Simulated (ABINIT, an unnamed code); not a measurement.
# CsSnBr3 (Pm-3m): G0W0 with ABINIT, start to end, part 2 of 3

How does a plane-wave GW calculation on CsSnBr3 (Pm-3m) run from the first input to the gap?

ABINIT 10.8.3; PBE and many-body steps on it, plane waves. Known limits of the many-body steps: not at the basis limit; exchange with frozen shells missing; screening runs away on this mesh; no spin-orbit coupling; coarse k mesh.

So far. Step 2 (Ground state): The gap is direct, at (0.500, 0.500, 0.500).

### Step 3. Bands along the symmetry lines

Level of this step: DFT, PBE, plane waves, norm-conserving pseudopotentials (ABINIT).

Levels along a band path, at the cheap level, show where the edges lie and whether the meshes to come will hold them.

Input file run.abi:

```
acell 3*1.0 Angstrom
rprim 
  5.784800000000 0.000000000000 0.000000000000
  0.000000000000 5.784800000000 0.000000000000
  0.000000000000 0.000000000000 5.784800000000
ntypat 3
znucl 55 50 35
natom 5
typat 1 2 3 3 3
xred 
  0.000000000000 0.000000000000 0.000000000000
  0.500000000000 0.500000000000 0.500000000000
  0.500000000000 0.000000000000 0.500000000000
  0.500000000000 0.500000000000 0.000000000000
  0.000000000000 0.500000000000 0.500000000000
pp_dirpath "pseudos"
pseudos "Cs.upf, Sn.upf, Br.upf"
ecut 32
iscf -2
irdden 1
kptopt 0
nkpt 50
kpt 
  0.00000000 0.00000000 0.00000000
  0.00000000 0.06250000 0.00000000
  0.00000000 0.12500000 0.00000000
  0.00000000 0.18750000 0.00000000
  0.00000000 0.25000000 0.00000000
  0.00000000 0.31250000 0.00000000
  0.00000000 0.37500000 0.00000000
  0.00000000 0.43750000 0.00000000
  0.00000000 0.50000000 0.00000000
  0.06250000 0.50000000 0.00000000
  0.12500000 0.50000000 0.00000000
  0.18750000 0.50000000 0.00000000
  0.25000000 0.50000000 0.00000000
  0.31250000 0.50000000 0.00000000
  0.37500000 0.50000000 0.00000000
  0.43750000 0.50000000 0.00000000
  0.50000000 0.50000000 0.00000000
  0.43750000 0.43750000 0.00000000
  0.37500000 0.37500000 0.00000000
  0.31250000 0.31250000 0.00000000
  0.25000000 0.25000000 0.00000000
  0.18750000 0.18750000 0.00000000
  0.12500000 0.12500000 0.00000000
  0.06250000 0.06250000 0.00000000
  0.00000000 0.00000000 0.00000000
  0.06250000 0.06250000 0.06250000
  0.12500000 0.12500000 0.12500000
  0.18750000 0.18750000 0.18750000
  0.25000000 0.25000000 0.25000000
  0.31250000 0.31250000 0.31250000
  0.37500000 0.37500000 0.37500000
  0.43750000 0.43750000 0.43750000
  0.50000000 0.50000000 0.50000000
  0.43750000 0.50000000 0.43750000
  0.37500000 0.50000000 0.37500000
  0.31250000 0.50000000 0.31250000
  0.25000000 0.50000000 0.25000000
  0.18750000 0.50000000 0.18750000
  0.12500000 0.50000000 0.12500000
  0.06250000 0.50000000 0.06250000
  0.00000000 0.50000000 0.00000000
  0.50000000 0.50000000 0.50000000
  0.50000000 0.50000000 0.43750000
  0.50000000 0.50000000 0.37500000
  0.50000000 0.50000000 0.31250000
  0.50000000 0.50000000 0.25000000
  0.50000000 0.50000000 0.18750000
  0.50000000 0.50000000 0.12500000
  0.50000000 0.50000000 0.06250000
  0.50000000 0.50000000 0.00000000
istwfk *1
nband 29
nbdbuf 2
tolwfr 1e-08
nstep 40
prtwf 0
prtvol 0
indata_prefix "in"
outdata_prefix "out"
tmpdata_prefix "tmp"
```

Launch:

```
$ OMP_NUM_THREADS=1 mpirun -n 4 abinit run.abi > log
```

Numbers of over 12 decimals in the logs are rounded to 6 here.

What it wrote:

```text
.Version 10.8.3 of ABINIT. v10.8.2 released Aug 2026.

 Symmetries : space group Pm -3 m (#221); Bravais cP (primitive cubic)
[... echo of the input left out ...]
== DATASET  1 ==================================================================
-   mpi_nproc: 4, omp_nthreads: 1 (-1 if OMP is not activated)

--- !DatasetInfo
iteration_state: {dtset: 1, }
dimensions: {natom: 5, nkpt: 50, mband: 29, nsppol: 1, nspinor: 1, nspden: 1, mpw: 11360, }
cutoff_energies: {ecut:  32.0, pawecutdg:  -1.0, }
electrons: {nelect:   4.40000000E+01, charge:   0.00000000E+00, occopt:   1.00000000E+00, tsmear:   1.00000000E-02, }

 Real(R)+Recip(G) space primitive vectors, cartesian coordinates (Bohr,Bohr^-1):
 R(1)= 10.9316877  0.0000000  0.0000000  G(1)=  0.0914772  0.0000000  0.0000000
 R(2)=  0.0000000 10.9316877  0.0000000  G(2)=  0.0000000  0.0914772  0.0000000
 R(3)=  0.0000000  0.0000000 10.9316877  G(3)=  0.0000000  0.0000000  0.0914772
 Unit cell volume ucvol=  1.3063563E+03 bohr^3
 Angles (23,13,12)=  9.00000000E+01  9.00000000E+01  9.00000000E+01 degrees

 getcut: wavevector=  0.0000  0.0000  0.0000  ngfft=  60  60  60
         ecut(hartree)=     32.000   => boxcut(ratio)=   2.15538

--- Pseudopotential description ------------------------------------------------
- Cs Generated using ONCVPSP code by D. R. Hamann
- 55.00000   9.00000  171031                  znucl, zion, pspdat
12 -101130 3 -1 2414                          pspcod,pspxc,lmax,lloc,mmax
     nproj     2     2     2     2
  pspatm : epsatm=   22.81663564
         --- l  ekb(1:nproj) -->
             0    6.176104    0.756334
             1    6.263084    0.786397
             2    3.737592    0.906929
[...]
pspatm: atomic psp has been read  and splines computed

- Sn Generated using ONCVPSP code by D. R. Hamann
- 50.00000  14.00000  171031                  znucl, zion, pspdat
12 -101130 2 -1 1628                          pspcod,pspxc,lmax,lloc,mmax
     nproj     2     2     2     0
  pspatm : epsatm=   32.65096381
         --- l  ekb(1:nproj) -->
[...]
pspatm: atomic psp has been read  and splines computed

- Br Generated using ONCVPSP code by D. R. Hamann
- 35.00000   7.00000  171031                  znucl, zion, pspdat
12 -101130 2 -1 1098                          pspcod,pspxc,lmax,lloc,mmax
     nproj     2     2     2     0
  pspatm : epsatm=   11.64859065
         --- l  ekb(1:nproj) -->
[...]
pspatm: atomic psp has been read  and splines computed

--------------------------------------------------------------------------------

================================================================================
 prteigrs : about to open file out_EIG
 Non-SCF case, kpt    1 (  0.00000  0.00000  0.00000), residuals and eigenvalues=
  3.53E-09  5.87E-09  8.62E-09  4.88E-09  5.96E-09  7.45E-09  5.98E-09  5.45E-09
[...]
Non-SCF case, kpt   50 (  0.50000  0.50000  0.00000), residuals and eigenvalues=
[...]
-1.9276E-01 -7.8057E-02 -4.0106E-02 -1.4310E-02 -1.4310E-02 -1.3695E-02
 -1.2872E-02 -1.2872E-02  1.5854E-02  7.7633E-02  1.4886E-01  1.4886E-01
[...]
--- !ResultsGS
iteration_state: {dtset: 1, }
comment   : Summary of ground state results
lattice_vectors:
- [ 10.9316877,   0.0000000,   0.0000000, ]
- [  0.0000000,  10.9316877,   0.0000000, ]
- [  0.0000000,   0.0000000,  10.9316877, ]
lattice_lengths: [  10.93169,   10.93169,   10.93169, ]
lattice_angles: [ 90.000,  90.000,  90.000, ] # degrees, (23, 13, 12)
lattice_volume:   1.3063563E+03
convergence: {deltae:  0.000E+00, res2:  0.000E+00, residm:  9.996E-09, diffor:  0.000E+00, }
etotal    :  -1.49608232E+02
entropy   :   0.00000000E+00
fermie    :   1.15479410E-01
cartesian_stress_tensor: null
pressure_GPa: null
xred      :
- [  0.0000E+00,   0.0000E+00,   0.0000E+00, Cs]
- [  5.0000E-01,   5.0000E-01,   5.0000E-01, Sn]
- [  5.0000E-01,   0.0000E+00,   5.0000E-01, Br]
- [  5.0000E-01,   5.0000E-01,   0.0000E+00, Br]
- [  0.0000E+00,   5.0000E-01,   5.0000E-01, Br]
cartesian_forces: null
force_length_stats: {min: null, max: null, mean: null, }

 Integrated electronic density in atomic spheres:
 ------------------------------------------------
 Atom  Sphere_radius  Integrated_density
[...]
================================================================================

 ----iterations are completed or convergence reached----

 Mean square residual over all n,k,spin=   71.589E-10; max=  99.964E-10
 reduced coordinates (array xred) for    5 atoms
[...]
0.500000000000      0.500000000000      0.000000000000
       0.000000000000      0.500000000000      0.500000000000

 cartesian coordinates (angstrom) at end:
    1      0.000000     0.000000     0.000000
    2      2.892400     2.892400     2.892400
    3      2.892400     0.000000     2.892400
    4      2.892400     2.892400     0.000000
    5      0.000000     2.892400     2.892400
 length scales=  1.889726125908  1.889726125908  1.889726125908 bohr
              =  1.000000000000  1.000000000000  1.000000000000 angstroms
 prteigrs : about to open file out_EIG
 Eigenvalues (hartree) for nkpt=  50  k points:
 kpt#   1, nband= 29, wtk=  1.00000, kpt=  0.0000  0.0000  0.0000 (reduced coord)
[...]
kpt#   2, nband= 29, wtk=  1.00000, kpt=  0.0000  0.0625  0.0000 (reduced coord)
[...]
kpt#   3, nband= 29, wtk=  1.00000, kpt=  0.0000  0.1250  0.0000 (reduced coord)
[...]
kpt#  49, nband= 29, wtk=  1.00000, kpt=  0.5000  0.5000  0.0625 (reduced coord)
[...]
0.25107    0.27503    0.28646    0.29224    0.30066
 kpt#  50, nband= 29, wtk=  1.00000, kpt=  0.5000  0.5000  0.0000 (reduced coord)
[...]
-0.45514   -0.22383   -0.22383   -0.22241   -0.19276   -0.07806   -0.04011   -0.01431
  -0.01431   -0.01370   -0.01287   -0.01287    0.01585    0.07763    0.14886    0.14886
   0.25818    0.27140    0.28744    0.29373    0.30597

== END DATASET(S) ==============================================================
================================================================================

 -outvars: echo values of variables after computation  --------
            nband          29
             nkpt          50
          spgroup         221
 [... the other variables as echoed above ...]

 Calculation completed.
```

This step gave:

* gap: 0.3543 eV
* k of the valence top: 0.5, 0.5, 0.5
* k of the conduction bottom: 0.5, 0.5, 0.5
* least direct gap: 0.3543 eV

The gap is 0.354 eV, as in the run before at this level.

The electronic bands at the labelled points (eV, zero at the top of the highest filled band):

```csv
point,band 19,band 20,band 21,band 22,band 23,band 24,band 25,band 26
Γ,-3.22,-3.07,-3.07,-3.07,2.09,3.08,3.08,3.73
X,-3.37,-3.20,-3.20,-2.11,1.39,3.55,4.17,4.18
M,-3.49,-3.49,-2.71,-1.03,0.91,0.91,3.88,4.24
Γ,-3.22,-3.07,-3.07,-3.07,2.09,3.08,3.08,3.73
R,-2.70,-2.70,-2.70,0.00,0.35,0.35,0.35,3.57
X,-3.37,-3.20,-3.20,-2.11,1.39,3.55,4.17,4.18
jump to R,-2.70,-2.70,-2.70,0.00,0.35,0.35,0.35,3.57
M,-3.49,-3.49,-2.71,-1.03,0.91,0.91,3.88,4.24
```

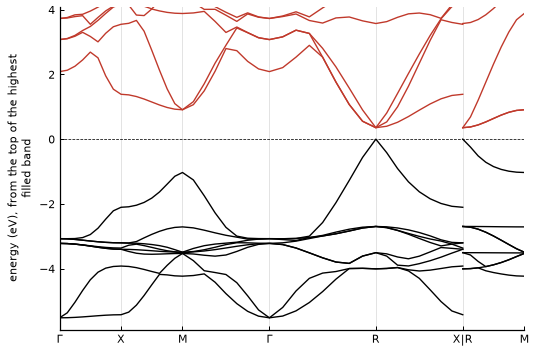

Electronic bands along the path; lines of filled and empty bands in two colours.

### Step 4. Empty states on the mesh, 2×2×2 mesh, 318 bands

The sums over transitions need many empty states on a uniform mesh; this step solves for them.

Input file run.abi:

```
acell 3*1.0 Angstrom
rprim 
  5.784800000000 0.000000000000 0.000000000000
  0.000000000000 5.784800000000 0.000000000000
  0.000000000000 0.000000000000 5.784800000000
ntypat 3
znucl 55 50 35
natom 5
typat 1 2 3 3 3
xred 
  0.000000000000 0.000000000000 0.000000000000
  0.500000000000 0.500000000000 0.500000000000
  0.500000000000 0.000000000000 0.500000000000
  0.500000000000 0.500000000000 0.000000000000
  0.000000000000 0.500000000000 0.500000000000
pp_dirpath "pseudos"
pseudos "Cs.upf, Sn.upf, Br.upf"
ecut 32
ngkpt 2 2 2
nshiftk 1
shiftk 0 0 0
kptopt 1
chksymbreak 0
iscf -2
irdden 1
istwfk *1
nband 318
nbdbuf 28
tolwfr 1e-09
nstep 60
prtvol 0
indata_prefix "in"
outdata_prefix "out"
tmpdata_prefix "tmp"
```

What it wrote:

```text
.Version 10.8.3 of ABINIT. v10.8.2 released Aug 2026.

 Symmetries : space group Pm -3 m (#221); Bravais cP (primitive cubic)
[... echo of the input left out ...]
== DATASET  1 ==================================================================
-   mpi_nproc: 4, omp_nthreads: 1 (-1 if OMP is not activated)

--- !DatasetInfo
iteration_state: {dtset: 1, }
dimensions: {natom: 5, nkpt: 4, mband: 318, nsppol: 1, nspinor: 1, nspden: 1, mpw: 11360, }
cutoff_energies: {ecut:  32.0, pawecutdg:  -1.0, }
electrons: {nelect:   4.40000000E+01, charge:   0.00000000E+00, occopt:   1.00000000E+00, tsmear:   1.00000000E-02, }

 Real(R)+Recip(G) space primitive vectors, cartesian coordinates (Bohr,Bohr^-1):
 R(1)= 10.9316877  0.0000000  0.0000000  G(1)=  0.0914772  0.0000000  0.0000000
 R(2)=  0.0000000 10.9316877  0.0000000  G(2)=  0.0000000  0.0914772  0.0000000
 R(3)=  0.0000000  0.0000000 10.9316877  G(3)=  0.0000000  0.0000000  0.0914772
 Unit cell volume ucvol=  1.3063563E+03 bohr^3
 Angles (23,13,12)=  9.00000000E+01  9.00000000E+01  9.00000000E+01 degrees

 getcut: wavevector=  0.0000  0.0000  0.0000  ngfft=  60  60  60
         ecut(hartree)=     32.000   => boxcut(ratio)=   2.15538

--- Pseudopotential description ------------------------------------------------
- Cs Generated using ONCVPSP code by D. R. Hamann
- 55.00000   9.00000  171031                  znucl, zion, pspdat
12 -101130 3 -1 2414                          pspcod,pspxc,lmax,lloc,mmax
     nproj     2     2     2     2
  pspatm : epsatm=   22.81663564
         --- l  ekb(1:nproj) -->
             0    6.176104    0.756334
             1    6.263084    0.786397
             2    3.737592    0.906929
[...]
pspatm: atomic psp has been read  and splines computed

- Sn Generated using ONCVPSP code by D. R. Hamann
- 50.00000  14.00000  171031                  znucl, zion, pspdat
12 -101130 2 -1 1628                          pspcod,pspxc,lmax,lloc,mmax
     nproj     2     2     2     0
  pspatm : epsatm=   32.65096381
         --- l  ekb(1:nproj) -->
[...]
pspatm: atomic psp has been read  and splines computed

- Br Generated using ONCVPSP code by D. R. Hamann
- 35.00000   7.00000  171031                  znucl, zion, pspdat
12 -101130 2 -1 1098                          pspcod,pspxc,lmax,lloc,mmax
     nproj     2     2     2     0
  pspatm : epsatm=   11.64859065
         --- l  ekb(1:nproj) -->
[...]
pspatm: atomic psp has been read  and splines computed

--------------------------------------------------------------------------------

================================================================================
 prteigrs : about to open file out_EIG
 Non-SCF case, kpt    1 (  0.00000  0.00000  0.00000), residuals and eigenvalues=
  4.87E-10  4.54E-10  6.06E-10  2.37E-10  3.16E-10  7.48E-10  3.05E-10  2.96E-10
  3.66E-10  5.37E-10  7.94E-10  9.63E-10  1.78E-10  2.05E-10  3.96E-10  6.34E-10
  3.29E-10  4.76E-10  6.71E-10  3.64E-10  6.51E-10  7.69E-10  4.45E-10  3.25E-10
[...]
2.45E-05  2.98E-05  3.74E-05  2.63E-04  3.68E-05  5.89E-05
 -7.0848E-01 -7.0550E-01 -7.0550E-01 -7.0441E-01 -7.0441E-01 -7.0441E-01
 -4.6856E-01 -4.4757E-01 -4.4757E-01 -2.2345E-01 -2.2345E-01 -2.2345E-01
[...]
2.6757E+00  2.6766E+00  2.6769E+00  2.6807E+00  2.6862E+00  2.6877E+00
 prteigrs : prtvol=0 or 1, do not print more k-points.

--- !ResultsGS
iteration_state: {dtset: 1, }
comment   : Summary of ground state results
lattice_vectors:
- [ 10.9316877,   0.0000000,   0.0000000, ]
- [  0.0000000,  10.9316877,   0.0000000, ]
- [  0.0000000,   0.0000000,  10.9316877, ]
lattice_lengths: [  10.93169,   10.93169,   10.93169, ]
lattice_angles: [ 90.000,  90.000,  90.000, ] # degrees, (23, 13, 12)
lattice_volume:   1.3063563E+03
convergence: {deltae:  0.000E+00, res2:  0.000E+00, residm:  9.977E-10, diffor:  0.000E+00, }
etotal    :  -1.49608232E+02
entropy   :   0.00000000E+00
fermie    :   1.15479410E-01
cartesian_stress_tensor: null
pressure_GPa: null
xred      :
- [  0.0000E+00,   0.0000E+00,   0.0000E+00, Cs]
- [  5.0000E-01,   5.0000E-01,   5.0000E-01, Sn]
- [  5.0000E-01,   0.0000E+00,   5.0000E-01, Br]
- [  5.0000E-01,   5.0000E-01,   0.0000E+00, Br]
- [  0.0000E+00,   5.0000E-01,   5.0000E-01, Br]
cartesian_forces: null
force_length_stats: {min: null, max: null, mean: null, }

 Integrated electronic density in atomic spheres:
 ------------------------------------------------
 Atom  Sphere_radius  Integrated_density
[...]
================================================================================

 ----iterations are completed or convergence reached----

 Mean square residual over all n,k,spin=   46.905E-11; max=  99.775E-11
 reduced coordinates (array xred) for    5 atoms
[...]
0.500000000000      0.500000000000      0.000000000000
       0.000000000000      0.500000000000      0.500000000000

 cartesian coordinates (angstrom) at end:
    1      0.000000     0.000000     0.000000
    2      2.892400     2.892400     2.892400
    3      2.892400     0.000000     2.892400
    4      2.892400     2.892400     0.000000
    5      0.000000     2.892400     2.892400
 length scales=  1.889726125908  1.889726125908  1.889726125908 bohr
              =  1.000000000000  1.000000000000  1.000000000000 angstroms
 prteigrs : about to open file out_EIG
 Eigenvalues (hartree) for nkpt=   4  k points:
 kpt#   1, nband=318, wtk=  0.12500, kpt=  0.0000  0.0000  0.0000 (reduced coord)
[...]
2.61106    2.61802    2.61802    2.61802    2.63200    2.63200    2.63200    2.64762
   2.66019    2.66021    2.66028    2.66254    2.66263    2.66277    2.67535    2.67557
   2.67573    2.67657    2.67685    2.68073    2.68622    2.68768
 prteigrs : prtvol=0 or 1, do not print more k-points.

== END DATASET(S) ==============================================================
================================================================================

 -outvars: echo values of variables after computation  --------
            nband         318
             nkpt           4
          spgroup         221
 [... the other variables as echoed above ...]

 Calculation completed.
```

This step gave:

```
gap                                                           : 0.3543 eV
k of the valence top                                          : 0.5, 0.5, 0.5
k of the conduction bottom                                    : 0.5, 0.5, 0.5
least direct gap                                              : 0.3543 eV
k points computed                                             : 4
lowest point of the top converged band, above the valence top : 62.8153 eV
```

On this mesh the gap is 0.354 eV.

### Step 5. Screening, 2×2×2 mesh, 290 bands, screening to 119.7 eV

The RPA dielectric matrix is built and inverted for each q.

This step: RPA screening on PBE, plane waves, norm-conserving pseudopotentials.

run.abi, as its differences from that of step 4:

```diff
@@ -23,10 +23,11 @@
 chksymbreak 0
-iscf -2
-irdden 1
 istwfk *1
-nband 318
-nbdbuf 28
-tolwfr 1e-09
-nstep 60
-prtvol 0
+occopt 1
+irdwfk 1
+optdriver 3
+nband 290
+ecuteps 4.4
+inclvkb 2
+awtr 1
+symchi 1
 indata_prefix "in"
```

What it wrote:

```text
.Version 10.8.3 of ABINIT. v10.8.2 released Aug 2026.

 Symmetries : space group Pm -3 m (#221); Bravais cP (primitive cubic)
[... echo of the input left out ...]
== DATASET  1 ==================================================================
-   mpi_nproc: 4, omp_nthreads: 1 (-1 if OMP is not activated)

--- !DatasetInfo
iteration_state: {dtset: 1, }
dimensions: {natom: 5, nkpt: 4, mband: 290, nsppol: 1, nspinor: 1, nspden: 1, mpw: 11360, }
cutoff_energies: {ecut:  32.0, pawecutdg:  -1.0, }
electrons: {nelect:   4.40000000E+01, charge:   0.00000000E+00, occopt:   1.00000000E+00, tsmear:   1.00000000E-02, }

 SCREENING: Calculation of the susceptibility and dielectric matrices

 Based on a program developped by R.W. Godby, V. Olevano, G. Onida, and L. Reining.
 Incorporated in ABINIT by V. Olevano, G.-M. Rignanese, and M. Torrent.
.Using double precision arithmetic ; gwpc =  8

[... cell and pseudopotentials left out ...]
--------------------------------------------------------------------------------

 ==== K-mesh for the wavefunctions ====
 Number of points in the irreducible wedge :     4
[... list of points left out ...]
 Together with 48 symmetry operations and time-reversal symmetry
 yields     8 points in the full Brillouin Zone.

 ==== Q-mesh for the screening function ====
 Number of points in the irreducible wedge :     4
[... list of points left out ...]
 Together with 48 symmetry operations and time-reversal symmetry
 yields     8 points in the full Brillouin Zone.

 setmesh: FFT mesh size selected  =    40x   40x   40
          total number of points  =        64000

 vcoul_init : cutoff-mode = AUXILIARY_FUNCTION
 q-points for optical limit:   1
     1)      0.000010    0.000020    0.000030

- screening: taking advantage of time-reversal symmetry
- Maximum band index for partially occupied states nbvw = 22
- Remaining bands to be divided among processors   nbcw = 268
- Number of bands treated by each node ~67

 Number of electrons calculated from density =   44.0000; Expected =   44.0000
 average of density, n =  0.033681
 r_s =    1.9209
 omega_plasma =   17.7032 [eV]

 calculating chi0 at frequencies [eV] :
  1    0.000000E+00    0.000000E+00
  2    0.000000E+00    1.770317E+01

--------------------------------------------------------------------------------
  q-point number  1        q = ( 0.000000, 0.000000, 0.000000) [r.l.u.]
--------------------------------------------------------------------------------
[... chi0 elements left out ...]
 For q-point:  0.000010 0.000020 0.000030
  dielectric constant = 294.2744
  dielectric constant without local fields = 391.3891

  Average fulfillment of the sum rule on Im[epsilon] for q-point    1 :     88.52  [%]
[... wings left out ...]
  q-point number  2        q = ( 0.500000, 0.000000, 0.000000) [r.l.u.]
--------------------------------------------------------------------------------
[... chi0 elements left out ...]
  Average fulfillment of the sum rule on Im[epsilon] for q-point    2 :     94.44  [%]

 [... 2 further q-points ...]
```

This step gave:

| Property | Result |
| --- | --- |
| ε∞ with local fields, on this mesh, along the program's q direction | 294.3 |
| the same without local fields | 391.4 |
| plasma frequency | 17.70 eV |
| plane waves in the screening matrix | 587 |

Local fields lower ε∞ by 25 %. The value itself is an artefact of the mesh, where one narrow direct gap carries too much weight.

(Continued in part 3 of 3.)

[Paths, hosts, dates, memory and timing lines, banners, echoed tables and standing remarks are left out of the program output.]

[Logs are printed without paths, hosts, clocks, repeated set-up lines and the standing remarks that a program may print on its own settings, such as how far it seeks lower states.]

[Runs of the session that timed out or met a known fault of the program may be left out.]

[Hosts, paths, dates, database ids (printed as entryN), source tags and the programs' standing remarks are cut or masked in the printed files.]

[G0W0 gaps are taken among the corrected bands and points alone; a level outside them can change the order at an edge.]

[Where the unnamed code stands beside ABINIT at settings called matched, ABINIT's density can come from a denser mesh and the files from another edition; pairs whose starting gaps differed by over 0.03 eV were left out, so agreement reads better than it is.]
